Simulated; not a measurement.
**Geometry relaxation of LaFeAsO (part 1 of 3)**

- system: LaFeAsO (8 atoms in the cell)
- method: DFT PBE+U, scalar-relativistic, plane waves, PAW, Ueff = 4 eV on Fe d, spin-polarised

The structure derives from an entry of the Crystallography Open Database. Figures and captions count atoms from 1; the log counts them from 0 in places.

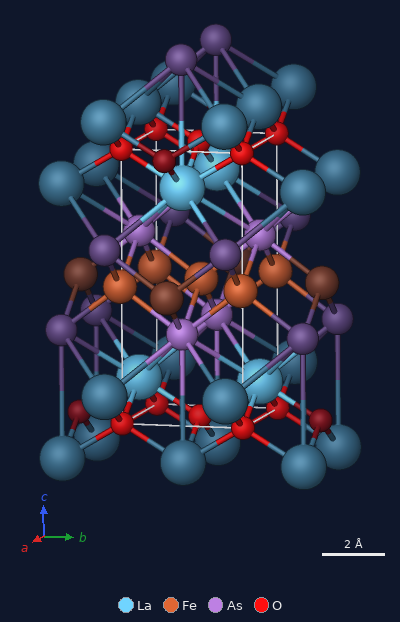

**Figure 1.** The starting structure (ball-and-stick view of the cell of the calculation, seen slightly off an axis; neighbours outside the cell are drawn fainter).

**Key numbers**

| quantity | value |
| --- | --- |
| outcome | converged |
| space group (tolerance 0.01 Å) | C2/m (12) |
| electrons treated | 96 |
| free energy | −32313.1794 eV |
| Fermi energy | 11.195 eV |
| gap on the k-point mesh | none (metallic) |
| net moment of the cell | 6.02 μB |
| integrated absolute moment | 6.70 μB |
| pressure | 0.00 GPa |
| final volume | 153.42 Å³ |
| largest force (length of the vector) at the end, held atoms and coordinates included | 0.001 eV/Å |
| final cell | a = 4.098 Å, b = 4.098 Å, c = 9.139 Å, α = 89.28°, β = 89.28°, γ = 89.42° |
| hardware | 4 threads of Intel Xeon @ 2.50GHz (Skylake/Cascade Lake), 12 GiB of memory available, shared host |
| wall time | 16 min (CPU time 60 min) |
| peak memory | 1.8 GiB |

**The input**
```yaml
crystal:
  lattice:
    - [4.1071264345, 0.0234504065, 0.0264740709]
    - [0.0234572079, 4.1070840986, 0.0266946777]
    - [0.0560418351, 0.0564600462, 9.0959097039]
  atoms:
    - { symbol: La, position: [0.4958297495, -0.0041982146, 0.1334891793] }
    - { symbol: La, position: [0.0038030243, 0.5038314268, 0.8668369642] }
    - { symbol: Fe, position: [0.0117603342, -0.0115209037, 0.499827577], spin: 3.29 }
    - { symbol: Fe, position: [0.4886365295, 0.5119189438, 0.4998036007], spin: 3.29 }
    - { symbol: As, position: [0.5029712127, 0.0030465641, 0.6669550288] }
    - { symbol: As, position: [-0.0026121755, 0.497310827, 0.3326699126] }
    - { symbol: O, position: [-0.0003752506, -1.08747e-05, 0.0002099478] }
    - { symbol: O, position: [0.499986576, 0.4996222315, 0.0002077897] }
basis:
  ecutwfc: 420
  ecutrho_ratio: 4
kpoints:
  mp_grid: { grid: [6, 6, 4] }
hamiltonian:
  xc: pbe
  hubbard: { sites: [{ species: Fe, l: d, u_eff: 4.0 }] }
  pseudopotentials: { kind: paw, frozen_core: stored }
scf:
  occupations: { method: gaussian, width: 0.05 }
  lower_state_search: "off"
output:
  forces: true
  stress: true
  eigenvalues: true
  populations: true
magnetization:
  spin_polarized: true
relax:
  f_tol: 0.01
  max_steps: 40
  cell: { stress_tol: 0.1, fix: [volume] }
checkpoint:
  read: start.run
  write: ck
  compress: false
  write_wavefunctions: false
  write_every: 100000
```

Run as:
```bash
dft run input.yaml --threads 4 --pin off --max-ram 10240MiB --backend cpu --events-out ev --progress --plain --runs-dir out
```

**Output**
```
Warning: checkpoint.read: spin seed differs: saved c8979c00de75…, current 035f0affe58e…; the loaded state replaces the seed-built initial guess (but the starting_ns of a DFT+U solve that opens without the state's occupation matrices), so the run may converge into the producing seed's basin, or, where the symmetry group that follows from this deck's starting moments and starting_ns does not hold the saved magnetisation, lose that magnetisation at its first build. Where atoms have moved since the state was saved, this difference can also decide whether moments are moved with them. A self-consistent run of this deck without the state starts from its starting moments and, under a DFT+U term, its starting_ns
La: projections on atomic orbitals take those of the free atom [Kr 4d10] 4f0 5s2 5p6 5d1 6s2, of charge +0.00 (hamiltonian.pseudopotentials.projection_atoms); the dataset's partial waves leave at most 1.9e-5 of an orbital's norm unspanned inside its sphere
Fe: projections on atomic orbitals take those of the free atom [Ne] 3s2 3p6 3d6 4s2, of charge +0.00 (hamiltonian.pseudopotentials.projection_atoms); the dataset's partial waves leave at most 1.1e-6 of an orbital's norm unspanned inside its sphere
As: projections on atomic orbitals take those of the free atom [Ar] 3d10 4s2 4p3, of charge +0.00 (hamiltonian.pseudopotentials.projection_atoms); the dataset's partial waves leave at most 1.7e-6 of an orbital's norm unspanned inside its sphere
O: projections on atomic orbitals take those of the free atom [He] 2s2 2p4, of charge +0.00 (hamiltonian.pseudopotentials.projection_atoms); the dataset's partial waves leave at most 1.9e-8 of an orbital's norm unspanned inside its sphere
Engine: dft, x86_64-unknown-linux-gnu
Pseudopotentials: kind: paw
Pseudopotential: La, paw, valence charge 11, recommended cutoff 420 eV (normal), La.paw
Pseudopotential: Fe, paw, valence charge 16, recommended cutoff 420 eV (normal), Fe.paw
Pseudopotential: As, paw, valence charge 15, recommended cutoff 420 eV (normal), As.paw
Pseudopotential: O, paw, valence charge 6, recommended cutoff 420 eV (normal), O.paw
Functional definition: PBE
  parameter kappa = 0.804
  parameter beta = 0.06672455060314922
  exchange = pbe_x(kappa = kappa, mu = beta*pi^2/3)
  correlation = pbe_c(beta = beta)
Crystal: 8 atoms, lattice volume = 153.415 Å³
Basis set: ecut = 420 eV, 2997 PW (Γ), exchange–correlation on 60×60×128 points (8 copies of the dense FFT grid, shifted against one another)
Bands: 62, of which v1, the nominal top of the filled ones, is band 48 counted from 1 (47 counted from 0)
Symmetry: 1 space group operations
Space group: P1 (ITA 1), of the structure as read, at distance tolerance 5.4e-5 Å
Magnetic group: BNS 1.1 (UNI 1), of the structure as read, at distance tolerance 5.4e-5 Å
k-points: 76 of 144 (time reversal used)
Non-local potential: La, projectors of the file, l = 0: 3, l = 1: 2, l = 2: 2, l = 3: 3
Non-local potential: Fe, projectors of the file, l = 0: 3, l = 1: 2, l = 2: 3, l = 3: 1
Non-local potential: As, projectors of the file, l = 0: 2, l = 1: 2, l = 2: 3, l = 3: 1
Non-local potential: O, projectors of the file, l = 0: 2, l = 1: 2, l = 2: 1
PAW form: soft (Blöchl's): semilocal exchange-correlation on the pseudo side does not see the compensation charge
PAW one-centre angular grid: La, 590 points (default); XC on 64 Gauss nodes
PAW one-centre angular grid: Fe, 590 points (default); XC on 64 Gauss nodes
PAW one-centre angular grid: As, 590 points (default); XC on 64 Gauss nodes
PAW one-centre angular grid: O, 110 points (default); XC on 64 Gauss nodes
Initial density: read from a saved state, or passed on in memory by an earlier SCF of this step, an earlier step, the calling program or the single point that the run made first
Stability of the state it starts from, as read at its close in the collinear treatment: not read negative (Ritz values of 1 − χ₀K, real part plus size of imaginary part, from 0.033 to 0.046, by its mixing steps under no symmetry); its run was given moments
Starting moments: Σ|m| = 6.58 μB on 2 of 8 sites; this step starts from the density that it was given
Initial wavefunctions: pseudopotential atomic-orbital guess
Functional: x = pbe(κ = 0.804, μ = 0.2195149727645171), c = pbe(β = 0.06672455060314922)
iter 1 solved again at ethr=7.12e-7 eV; its pass at ethr=3.10e-3 eV (dr2=6.84e-4 eV) is discarded
SCF iter   1: F=—  HF=-32313.178610 eV  |F-HF|=—  |Δ(HF+E_count)|=         —  Δρ=1.38e-4 (↑1.38e-4 ↓5.83e-5)  dr2=5.74e-5  dr2_m=7.75e-6  M=6.012 μB ∫|m|=6.703 μB  β_m=0.30  ethr=7.12e-7  ⟨swp⟩=3.4  Hψ=62542  notcnv=0
preconditioner: auto → Kerker (q_TF=auto, 2.523 Å⁻¹)  [metal: Δε(μ)=0.006 eV  Ē_g=10.044 eV  σ=0.050 eV  W_gap=0.06  n_scr=38 (ndim 8)  ℏωp=22.4 eV  f_vac=0.000  D(μ)=2.72/eV (n_scr^D=16)]
spin=Collinear: Kerker preconditioning applied to the charge; magnetization (m = ρ↑ − ρ↓) channel mixes plain (no charge-response kernel on spin).
SCF iter   2: F=—  HF=-32313.178615 eV  |F-HF|=—  |Δ(HF+E_count)|=   4.57e-6  Δρ=1.05e-4 (↑1.05e-4 ↓3.43e-5)  dr2=3.39e-5  dr2_m=4.66e-6  M=6.012 μB ∫|m|=6.703 μB  β_m=0.63  ethr=5.98e-8  ⟨swp⟩=1.2  Hψ=9464  notcnv=0
SCF iter   3: F=—  HF=-32313.178624 eV  |F-HF|=—  |Δ(HF+E_count)|=   9.25e-6  Δρ=5.21e-5 (↑4.83e-5 ↓5.21e-5)  dr2=2.50e-5  dr2_m=5.03e-7  M=6.013 μB ∫|m|=6.703 μB  β_m=0.55  ethr=3.53e-8  ⟨swp⟩=2.0  Hψ=12365  notcnv=0
SCF iter   4: F=—  HF=-32313.178622 eV  |F-HF|=—  |Δ(HF+E_count)|=   1.85e-6  Δρ=1.89e-5 (↑1.52e-5 ↓1.89e-5)  dr2=4.60e-6  dr2_m=9.62e-8  M=6.013 μB ∫|m|=6.703 μB  β_m=0.77  ethr=2.61e-8  ⟨swp⟩=2.0  Hψ=12259  notcnv=0
SCF iter   5: F=—  HF=-32313.178622 eV  |F-HF|=—  |Δ(HF+E_count)|=   1.96e-7  Δρ=8.06e-6 (↑8.06e-6 ↓7.19e-6)  dr2=1.04e-6  dr2_m=1.51e-8  M=6.013 μB ∫|m|=6.703 μB  β_m=0.89  ethr=4.79e-9  ⟨swp⟩=2.0  Hψ=13999  notcnv=0
SCF iter   6: F=—  HF=-32313.178622 eV  |F-HF|=—  |Δ(HF+E_count)|=   2.60e-8  Δρ=1.09e-5 (↑8.35e-6 ↓1.09e-5)  dr2=6.32e-7  dr2_m=1.10e-8  M=6.013 μB ∫|m|=6.702 μB  β_m=0.77  ethr=1.08e-9  ⟨swp⟩=2.0  Hψ=14490  notcnv=0
SCF iter   7: F=—  HF=-32313.178622 eV  |F-HF|=—  |Δ(HF+E_count)|=   2.62e-8  Δρ=9.89e-6 (↑6.73e-6 ↓9.89e-6)  dr2=4.55e-7  dr2_m=9.18e-9  M=6.013 μB ∫|m|=6.702 μB  β_m=0.63  ethr=6.58e-10  ⟨swp⟩=2.1  Hψ=15480  notcnv=0
SCF iter   8: F=-32313.178622 eV  HF=-32313.178622 eV  |F-HF|=7.64e-8  |Δ(HF+E_count)|=   2.89e-8  Δρ=3.39e-6 (↑2.60e-6 ↓3.39e-6)  dr2=8.64e-8  dr2_m=1.32e-9  M=6.013 μB ∫|m|=6.702 μB  ethr=1.04e-10  ⟨swp⟩=3.6  Hψ=33612  notcnv=0
SCF 1 converged in 8 iterations: F = -32313.178622 eV  dr2 = 8.64e-8
  greatest PAW one-centre occupation: 1.004 electrons in one spin orbital (limit 2), on the Fe atom at site 3 (counted from 0), in its partial waves of l = 1
relax step   1: F+E_penalty+E_count = -32313.17862177 eV  Δ(F+E_penalty+E_count) = +0.000e0 eV  max|allowed force component| = 1.362e-2 eV/Å  Δτ_max = 0.0000 Å  P = -0.085 GPa  Ω = 153.415 Å³  fix = [volume]  reactions: volume -0.085 GPa  (8 SCF iters, dr2 threshold 1.00e-7 eV, accepted)
Basis set: ecut = 420 eV, 2999 PW (Γ), exchange–correlation on 60×60×128 points (8 copies of the dense FFT grid, shifted against one another)
Initial density: handed on by an earlier stage of this run
Initial wavefunctions: those handed on with the density
iter 1 solved again at ethr=4.26e-5 eV; its pass at ethr=3.10e-3 eV (dr2=4.09e-2 eV) is discarded
```
